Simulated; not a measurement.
# Zone-centre vibrations of La₂O₃

La₂O₃ (space group P3̄m1, No. 164); a = 3.883 Å and c = 5.951 Å. Zone-centre modes computed with LDA by linear response (a plane-wave cutoff of 420 eV and 9 × 9 × 4 k-points), at the computed lattice constants. Each line is drawn with a width of 8 cm⁻¹, chosen for the plot; the lines are those of transverse modes, and the longitudinal ones of polar modes lie higher.

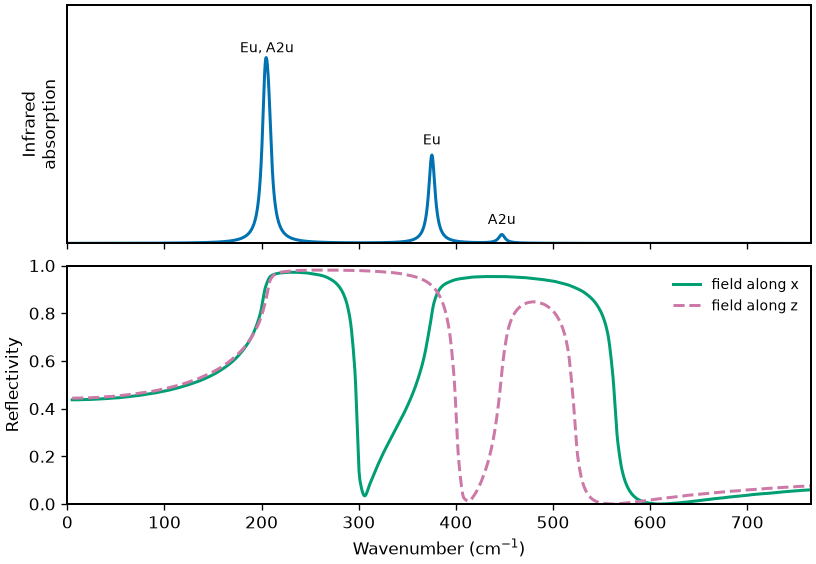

The primitive cell has five atoms, so there are 12 optical modes at the zone centre; they fall on eight frequencies. In the infrared spectrum the Eu mode at 203.8 cm⁻¹ is the strongest. With the field along x more than 80 % of the light is reflected from about 200 to 290 cm⁻¹ and from about 375 to 550 cm⁻¹: reststrahlen bands. The reflectivity treats each mode as an oscillator whose damping is assumed to be 2 % of its frequency.

| frequency (cm⁻¹) | modes | symmetry | infrared (strongest = 100) |
| --- | --- | --- | --- |
| 107.9 | 2 | Eg | 0 |
| 199.7 | 1 | A1g | 0 |
| 203.8 | 2 | Eu | 100 |
| 207.2 | 1 | A2u | 64 |
| 375.3 | 2 | Eu | 67 |
| 396.9 | 1 | A1g | 0 |
| 407.8 | 2 | Eg | 0 |
| 447.4 | 1 | A2u | 6.5 |

The run (DFPT phonons, LDA, La2O3, 5 atoms, k-mesh 9×9×4, cutoff 420 eV) took 97 s on 8 threads of Arm Neoverse N1, shared host.
